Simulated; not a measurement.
# Cs₂AgBiBr₆: reflectivity and absorption

Cs₂AgBiBr₆ in the cubic space group Fm3̄m, a = 11.232 Å. The run used PBE, from independent transitions between the bands, on a mesh of 4 × 4 × 4 k-points with the bands interpolated in between, with Gaussian lines of 0.17 eV full width. The curves follow from the dielectric function.

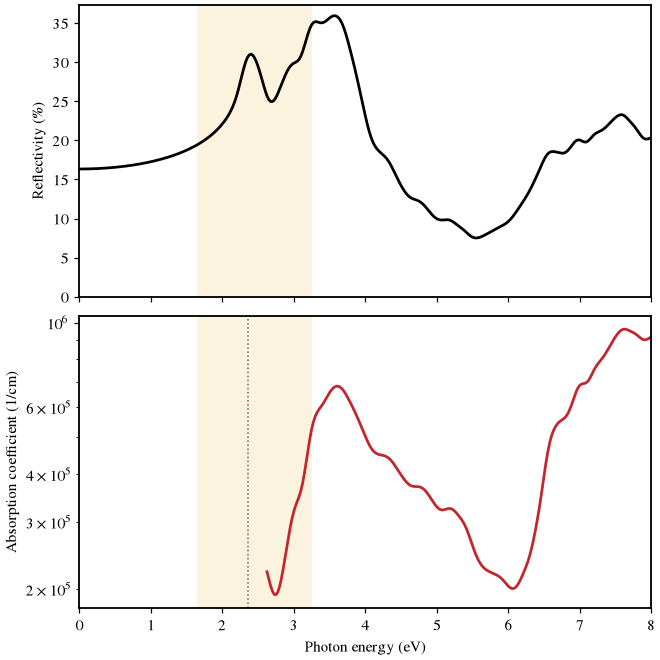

At normal incidence a surface in air reflects 22.1 % of light of 2.0 eV. In the range shown reflectivity peaks at 3.6 eV with 36 %. The dotted line marks the smallest vertical gap, 2.36 eV. The absorption curve is drawn from 2.6 eV on, since nearer the gap the width of the lines shapes it. At 3.5 eV the coefficient is 650000 per cm, so the intensity falls to 1/e within 15.3 nm. Visible light is shaded.

Excitons are missing, so measured absorption is stronger near its onset. Local fields are left out too. The smallest gap of all, 1.27 eV, is indirect; the weak absorption that sets in there needs phonons and is missing here. PBE as a rule gives too small a gap, while the missing spin–orbit coupling, sizeable for Bi, as a rule widens it.

Values given without a source come from calculations.

The run (SCF, optical response and bands, PBE, Cs2AgBiBr6, 10 atoms, k-mesh 4×4×4, cutoff 420 eV, dense mesh 4×4×4) took 58 s on 4 threads of Arm Neoverse V2, shared host.
